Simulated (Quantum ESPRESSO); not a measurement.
# Bands of NaCl along high-symmetry lines

NaCl in the cubic space group Fm3̄m, a = 5.620 Å. These bands were computed with PBE in Quantum ESPRESSO (a plane-wave cutoff of 1034 eV). Dots are the computed points. Zero is the top of the valence band.

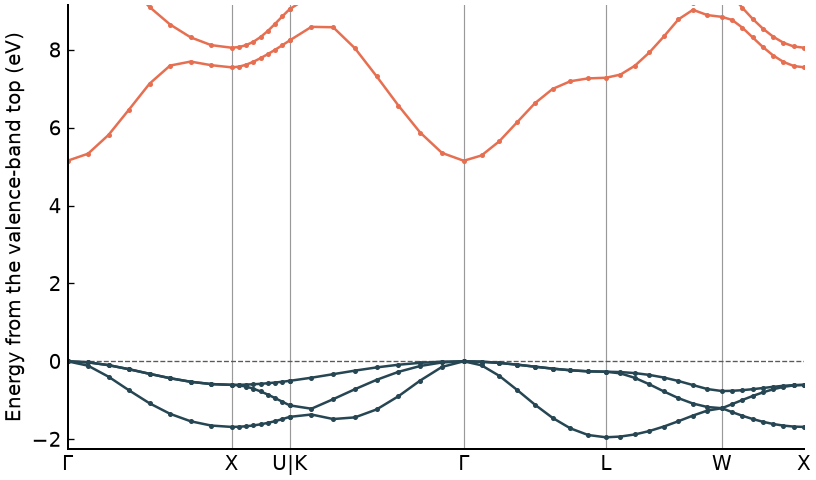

## Exercises

1. Where on the path does the valence band peak?
2. Where is the bottom of the conduction band?
3. Is the gap on this path direct, and how large is it?

## Answers

1. At Γ.
2. At Γ.
3. Direct, 5.15 eV.

Gaps from PBE tend to fall short of measured ones, often by a third or more.

Measured cost of this study's runs, whether or not they are used above (Quantum ESPRESSO's pw.x, PBE, NaCl, 2 atoms, cutoff 76 Ry), all on 4 MPI ranks of Arm Neoverse V2, shared host:

| run | k-mesh | wall time |
| --- | --- | --- |
| SCF | 6×6×6 | 3.4 s |
| bands at fixed density | – | 3.6 s |

Each time is that of one step. Some steps read the files of earlier runs, which need not all be listed here.

[This study's Quantum ESPRESSO runs used version 7.5.]
